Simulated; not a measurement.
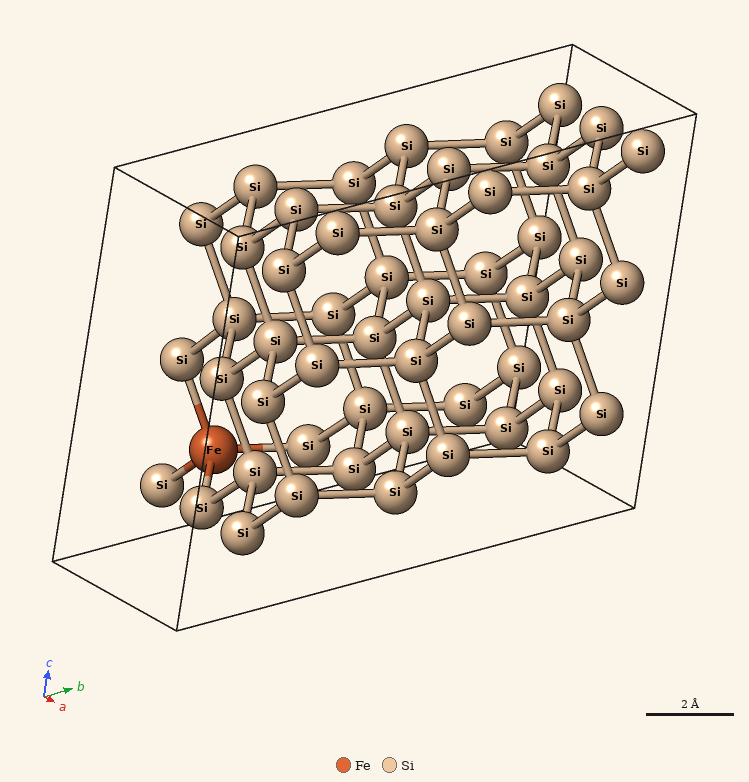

The structure (ball-and-stick view of the cell of the calculation, seen slightly off an axis). Near neighbours in the crystal (not all of them lie inside the picture): Fe has 4 Si at 2.25 Å; Si has 4 Si at 2.34 to 2.38 Å; Si has 1 Fe at 2.25 Å and 3 Si at 2.38 Å.

**Single-point calculation of FeSi₅₃ (charge +1) (part 1 of 2)**

System: FeSi₅₃ (defect cell, 54 atoms in the cell, total charge +1).
Method: DFT PBE, scalar-relativistic, plane waves, PAW, spin-polarised.

The structure derives from an entry of the Crystallography Open Database.

The input
```yaml
crystal:
  lattice:
    - [0.0, 8.14068, 8.14068]
    - [8.14068, 0.0, 8.14068]
    - [8.14068, 8.14068, 0.0]
  atoms:
    - { symbol: Fe, position: [0.2502953424, 0.2499541772, 0.2499213238], spin: 0.2 }
    - { symbol: Si, position: [0.2512574882, 0.2508513223, 0.5809475719] }
    - { symbol: Si, position: [0.2512205397, 0.2508847356, 0.9170060301] }
    - { symbol: Si, position: [0.2512462499, 0.5809933159, 0.2508172469] }
    - { symbol: Si, position: [0.250265478, 0.5832684591, 0.5832371191] }
    - { symbol: Si, position: [0.2512405286, 0.581010167, 0.9169460552] }
    - { symbol: Si, position: [0.2512246743, 0.9170300439, 0.2508465304] }
    - { symbol: Si, position: [0.2512327787, 0.9169876711, 0.5809598053] }
    - { symbol: Si, position: [0.2504806114, 0.9165577911, 0.9165013978] }
    - { symbol: Si, position: [0.5813559595, 0.2508844632, 0.2508555776] }
    - { symbol: Si, position: [0.583636227, 0.249926769, 0.5832588432] }
    - { symbol: Si, position: [0.5813192913, 0.2508957948, 0.9170067559] }
    - { symbol: Si, position: [0.5836340482, 0.5832810567, 0.2498918128] }
    - { symbol: Si, position: [0.5836441489, 0.5832772444, 0.5832169325] }
    - { symbol: Si, position: [0.5836390843, 0.5832694317, 0.91655872] }
    - { symbol: Si, position: [0.5813184083, 0.9170512216, 0.2508339122] }
    - { symbol: Si, position: [0.5836454802, 0.9165956566, 0.5832194238] }
    - { symbol: Si, position: [0.5836301639, 0.9166130791, 0.9165746405] }
    - { symbol: Si, position: [0.9173643723, 0.2508808642, 0.2508423189] }
    - { symbol: Si, position: [0.9174051146, 0.2508611422, 0.5809359132] }
    - { symbol: Si, position: [0.9169098683, 0.2501012985, 0.9164922158] }
    - { symbol: Si, position: [0.917410635, 0.580982425, 0.2508120735] }
    - { symbol: Si, position: [0.9169751012, 0.5832574264, 0.583208609] }
    - { symbol: Si, position: [0.9169560452, 0.5832676061, 0.9165682105] }
    - { symbol: Si, position: [0.9169118994, 0.9165526569, 0.2500427179] }
    - { symbol: Si, position: [0.91695378, 0.9166039983, 0.5832294362] }
    - { symbol: Si, position: [0.9168967041, 0.9165584291, 0.916514757] }
    - { symbol: Si, position: [0.1705042126, 0.1701820431, 0.1701572984], spin: 0.2 }
    - { symbol: Si, position: [0.1705582643, 0.1701182151, 0.4892398193], spin: 0.2 }
    - { symbol: Si, position: [0.167096648, 0.1667405668, 0.8331045189] }
    - { symbol: Si, position: [0.1705610822, 0.4892813557, 0.1700933543], spin: 0.2 }
    - { symbol: Si, position: [0.1666876393, 0.500197915, 0.5001653199] }
    - { symbol: Si, position: [0.166668895, 0.5002285206, 0.8329512136] }
    - { symbol: Si, position: [0.1670959552, 0.833166302, 0.1666822964] }
    - { symbol: Si, position: [0.1666632494, 0.832981041, 0.5001863528] }
    - { symbol: Si, position: [0.1670838277, 0.8331529742, 0.8331151312] }
    - { symbol: Si, position: [0.4896161908, 0.1701928013, 0.1701573892], spin: 0.2 }
    - { symbol: Si, position: [0.5006017394, 0.1663123217, 0.5001980556] }
    - { symbol: Si, position: [0.5005658365, 0.1663320838, 0.8329772667] }
    - { symbol: Si, position: [0.5005922799, 0.50022599, 0.1662763106] }
    - { symbol: Si, position: [0.5002806892, 0.4999405416, 0.49990417] }
    - { symbol: Si, position: [0.5005832913, 0.5002403252, 0.8329214545] }
    - { symbol: Si, position: [0.5005654911, 0.8330020691, 0.1662900999] }
    - { symbol: Si, position: [0.5005792761, 0.8329829425, 0.5001771955] }
    - { symbol: Si, position: [0.5005772606, 0.833185501, 0.8331344947] }
    - { symbol: Si, position: [0.8335089478, 0.1667363563, 0.1666769108] }
    - { symbol: Si, position: [0.833346618, 0.1663198636, 0.5001876386] }
    - { symbol: Si, position: [0.8334777849, 0.1667484393, 0.8330873575] }
    - { symbol: Si, position: [0.8333497238, 0.5002248084, 0.1662832021] }
    - { symbol: Si, position: [0.8333579296, 0.5002089344, 0.5001562528] }
    - { symbol: Si, position: [0.8335486423, 0.5001959675, 0.8331263829] }
    - { symbol: Si, position: [0.8334823502, 0.8331352392, 0.1667011303] }
    - { symbol: Si, position: [0.8335548943, 0.8331780115, 0.5001371947] }
    - { symbol: Si, position: [0.8335444825, 0.833182126, 0.8331451743] }
magnetization:
  spin_polarized: true
total_charge: 1
basis:
  ecutwfc: 420
  fft_grid_basis: typed
kpoints:
  mp_grid: { grid: [1, 1, 1] }
hamiltonian:
  xc: pbe
  pseudopotentials: { kind: paw }
scf:
  occupations: { method: gaussian, width: 0.05 }
output:
  forces: true
  stress: false
  eigenvalues: true
  bader: true
  write_density: true
  volumetric_format: npy
  populations: true
```

Machine: 4 threads of AMD EPYC (Zen 5), 64 GiB of memory available, shared host.

Launch command:
```bash
dft run input.yaml --threads 4 --pin off --max-ram 10240MiB --backend cpu --events-out ev --progress --plain --runs-dir out
```

Output
```
Engine: dft, x86_64-unknown-linux-gnu
Pseudopotentials: kind: paw
Pseudopotential: Fe, paw, valence charge 16, recommended cutoff 420 eV (normal), Fe.paw
Pseudopotential: Si, paw, valence charge 4, recommended cutoff 420 eV (normal), Si.paw
Functional definition: PBE
  parameter kappa = 0.804
  parameter beta = 0.06672455060314922
  exchange = pbe_x(kappa = kappa, mu = beta*pi^2/3)
  correlation = pbe_c(beta = beta)
Crystal: 54 atoms, lattice volume = 1078.977 Å³
Basis set: ecut = 420 eV, 21187 PW (Γ), exchange–correlation on 160×160×160 points (8 copies of the dense FFT grid, shifted against one another)
Bands: 168, of which v1, the nominal top of the filled ones, is band 114 counted from 1 (113 counted from 0)
Symmetry: 1 space group operations
Space group: P1 (ITA 1), of the structure as read, at distance tolerance 1.0e-4 Å
Magnetic group: BNS 1.1 (UNI 1), of the structure as read, at distance tolerance 1.0e-4 Å
k-points: 1
Non-local potential: Fe, projectors of the file, l = 0: 3, l = 1: 2, l = 2: 3, l = 3: 1
Non-local potential: Si, projectors of the file, l = 0: 2, l = 1: 2, l = 2: 2
PAW form: soft (Blöchl's): semilocal exchange-correlation on the pseudo side does not see the compensation charge
PAW one-centre angular grid: Fe, 590 points (default); XC on 64 Gauss nodes
PAW one-centre angular grid: Si, 110 points (default); XC on 64 Gauss nodes
Initial density: superposition of atomic densities (chi_scale 0.1, normalization cell)
Starting moments: Σ|m| = 1 μB on 5 of 54 sites
Initial wavefunctions: pseudopotential atomic-orbital guess
Functional: x = pbe(κ = 0.804, μ = 0.2195149727645171), c = pbe(β = 0.06672455060314922)
SCF iter   1: F=—  HF=-38164.523565 eV  |F-HF|=—  |Δ(HF+E_count)|=         —  Δρ=2.59e-2 (↑2.51e-2 ↓2.59e-2)  dr2=2.81e1  dr2_m=4.43e-2  M=0.219 μB ∫|m|=0.261 μB  β_m=0.30  ethr=3.10e-3  ⟨swp⟩=6.0  Hψ=1510  notcnv=0  defer=4
Mixer restart at iter 1: flushing history
preconditioner: auto → Resta (q_TF=auto, 2.104 Å⁻¹)  ε∞=6.3  [insulator: Δε(μ)=1.200 eV  Ē_g=7.281 eV  σ=0.050 eV  W_gap=0.80  n_scr=168 (ndim 8)  ℏωp=16.7 eV  f_vac=0.000  D(μ)=42.96/eV (n_scr^D=338)  ε∞_Penn≈6.3]
spin=Collinear: Resta preconditioning applied to the charge; magnetization (m = ρ↑ − ρ↓) channel mixes plain (no charge-response kernel on spin).
SCF iter   2: F=—  HF=-38167.005659 eV  |F-HF|=—  |Δ(HF+E_count)|=    2.48e0  Δρ=1.89e-2 (↑1.89e-2 ↓1.89e-2)  dr2=1.53e1  dr2_m=3.04e-2  M=0.181 μB ∫|m|=0.219 μB  β_m=0.65  ethr=3.10e-3  ⟨swp⟩=3.0  Hψ=502  notcnv=0  defer=47
SCF iter   3: F=—  HF=-38170.357198 eV  |F-HF|=—  |Δ(HF+E_count)|=    3.35e0  Δρ=2.21e-2 (↑2.21e-2 ↓2.20e-2)  dr2=2.03e1  dr2_m=1.72e-4  M=0.135 μB ∫|m|=0.151 μB  β_m=0.48  ethr=3.10e-3  ⟨swp⟩=2.0  Hψ=634  notcnv=0  defer=90
SCF iter   4: F=—  HF=-38168.537924 eV  |F-HF|=—  |Δ(HF+E_count)|=    1.82e0  Δρ=2.33e-3 (↑2.10e-3 ↓2.33e-3)  dr2=2.46e-1  dr2_m=7.63e-4  M=0.101 μB ∫|m|=0.110 μB  β_m=0.66  ethr=3.10e-3  ⟨swp⟩=3.0  Hψ=682  notcnv=0  defer=96
SCF iter   5: F=—  HF=-38168.708460 eV  |F-HF|=—  |Δ(HF+E_count)|=   1.71e-1  Δρ=1.94e-3 (↑1.93e-3 ↓1.94e-3)  dr2=1.74e-1  dr2_m=5.79e-6  M=0.083 μB ∫|m|=0.089 μB  β_m=0.83  ethr=1.09e-4  ⟨swp⟩=2.0  Hψ=516  notcnv=0  defer=96
SCF iter   6: F=—  HF=-38168.765747 eV  |F-HF|=—  |Δ(HF+E_count)|=   5.73e-2  Δρ=4.66e-4 (↑4.43e-4 ↓4.66e-4)  dr2=8.06e-3  dr2_m=5.23e-6  M=0.061 μB ∫|m|=0.065 μB  β_m=0.84  ethr=7.68e-5  ⟨swp⟩=2.0  Hψ=574  notcnv=0  defer=96
SCF iter   7: F=—  HF=-38168.767426 eV  |F-HF|=—  |Δ(HF+E_count)|=   1.68e-3  Δρ=4.08e-4 (↑4.01e-4 ↓4.08e-4)  dr2=7.86e-3  dr2_m=1.47e-6  M=0.049 μB ∫|m|=0.052 μB  β_m=0.92  ethr=3.55e-6  ⟨swp⟩=2.0  Hψ=610  notcnv=0  defer=96
SCF iter   8: F=—  HF=-38168.768436 eV  |F-HF|=—  |Δ(HF+E_count)|=   1.01e-3  Δρ=2.49e-4 (↑2.39e-4 ↓2.49e-4)  dr2=2.48e-3  dr2_m=1.00e-6  M=0.037 μB ∫|m|=0.040 μB  β_m=0.76  ethr=3.46e-6  ⟨swp⟩=2.0  Hψ=374  notcnv=0  defer=96
SCF iter   9: F=—  HF=-38168.768350 eV  |F-HF|=—  |Δ(HF+E_count)|=   8.60e-5  Δρ=6.35e-5 (↑5.00e-5 ↓6.35e-5)  dr2=1.02e-4  dr2_m=1.01e-6  M=0.031 μB ∫|m|=0.033 μB  β_m=0.88  ethr=1.09e-6  ⟨swp⟩=2.0  Hψ=556  notcnv=0  defer=96
SCF iter  10: F=—  HF=-38168.768328 eV  |F-HF|=—  |Δ(HF+E_count)|=   2.15e-5  Δρ=1.36e-5 (↑6.61e-6 ↓1.36e-5)  dr2=2.28e-6  dr2_m=6.81e-7  M=0.025 μB ∫|m|=0.026 μB  β_m=0.94  ethr=4.51e-8  ⟨swp⟩=2.0  Hψ=558  notcnv=0  defer=96
SCF iter  11: F=—  HF=-38168.768239 eV  |F-HF|=—  |Δ(HF+E_count)|=   8.96e-5  Δρ=1.11e-5 (↑6.96e-6 ↓1.11e-5)  dr2=4.65e-7  dr2_m=7.70e-7  M=0.018 μB ∫|m|=0.020 μB  β_m=0.97  ethr=1.00e-9  ⟨swp⟩=2.0  Hψ=562  notcnv=0  defer=96
SCF iter  12: F=—  HF=-38168.768239 eV  |F-HF|=—  |Δ(HF+E_count)|=   6.22e-7  Δρ=7.48e-6 (↑4.65e-6 ↓7.48e-6)  dr2=1.37e-7  dr2_m=3.53e-7  M=0.013 μB ∫|m|=0.014 μB  β_m=0.99  ethr=2.05e-10  ⟨swp⟩=2.5  Hψ=552  notcnv=0  defer=96
SCF iter  13: F=—  HF=-38168.768240 eV  |F-HF|=—  |Δ(HF+E_count)|=   6.05e-7  Δρ=1.58e-6 (↑1.34e-6 ↓1.58e-6)  dr2=1.07e-7  dr2_m=8.12e-9  M=-0.001 μB ∫|m|=0.001 μB  β_m=0.93  ethr=6.05e-11  ⟨swp⟩=3.5  Hψ=720  notcnv=0  defer=96
SCF iter  14: F=—  HF=-38168.768240 eV  |F-HF|=—  |Δ(HF+E_count)|=   2.88e-8  Δρ=7.85e-7 (↑3.92e-7 ↓7.85e-7)  dr2=9.99e-9  dr2_m=2.31e-9  M=0.001 μB ∫|m|=0.002 μB  β_m=0.96  ethr=4.69e-11  ⟨swp⟩=2.0  Hψ=559  notcnv=0  defer=96
SCF iter  15: F=-38168.768240 eV  HF=-38168.768240 eV  |F-HF|=1.05e-8  |Δ(HF+E_count)|=   9.73e-9  Δρ=4.92e-7 (↑4.92e-7 ↓3.86e-7)  dr2=1.17e-8  dr2_m=1.14e-10  M=0.000 μB ∫|m|=0.000 μB  ethr=4.40e-12  ⟨swp⟩=9.0  Hψ=1961  notcnv=0
SCF 1 converged in 15 iterations: F = -38168.768240 eV  dr2 = 1.17e-8
  greatest PAW one-centre occupation: 1.000 electrons in one spin orbital (limit 2), on the Fe atom at site 0 (counted from 0), in its partial waves of l = 1
```

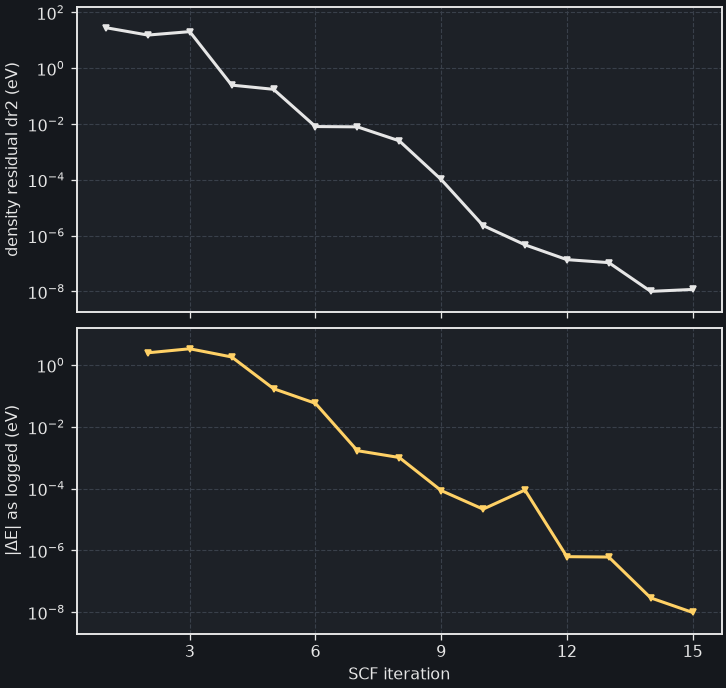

Convergence of the self-consistent field: density residual dr2 and size of the energy change against the SCF iteration. The residual falls almost steadily, with no more than small rises.

```
iteration 15: the least curvature of the free energy that was read at this close is 0.173 (0.269 in the run's own bands): not negative
WARN: the starting moments were not kept: the SCF closed with an absolute magnetisation of 4.6e-4 μB, where they sum to 1 μB in size (5 sites). That is at most 0.1 of that sum. Measured as dr2_m measures the in/out step, that magnetisation stands 4.6e-9 eV from none, at or under the dr2_threshold of 1.0e-7 eV: it is no larger than a step whose dr2_m would equal this threshold. The system may hold no moment; this SCF shows only that its start led to no more than that. To try another start: raise the starting moments (crystal.atoms[].spin, magnetization.per_species, magnetization.initial_magnetization, or on a non-collinear deck that types none of these the spinor_matrix: blocks that start its atoms; where the total moment is fixed, keep their sum and leave initial_magnetization as it is; typed ones take the place of any that the run laid by itself, positive ones on a crystal's lanthanoids without a Hubbard term where scf.initial_density.shell_occupations: [] is typed) or, if the notice of its spin-set hold's release reads "site moments contracting" or "site moments show no strong build", lengthen the hold (scf.mixing.spin_hold: { on: { confirm: 4 } }). Each may lead to a state that holds a moment. A second SCF, from the converged charge density, with the starting moments and any scf.initial_density.shell_occupations laid on it anew, would have followed, and was not run: the deck does not ask for one (magnetization.retry_lost_moments is false, the default). To let it run, set magnetization.retry_lost_moments: true and run the deck again, where that key's refused combinations let it; where memory then withholds it, that run's warning says so.
SCF converged after 15 iterations
Magnetization: 0.0004 μB (113.5002 up, 113.4998 down)
Absolute magnetization: 0.0005 μB (∫|ρ↑−ρ↓|, with the PAW one-centre terms)
Spin contamination: 0.0000 ħ² per cell (⟨S²⟩ above its minimum at these occupations)
```

The run behind this (54 atoms in its input) took 3.2 min (wall time) on 4 threads of AMD EPYC 9R45 (Zen 5). The machine was shared with other jobs. The program was a development build.
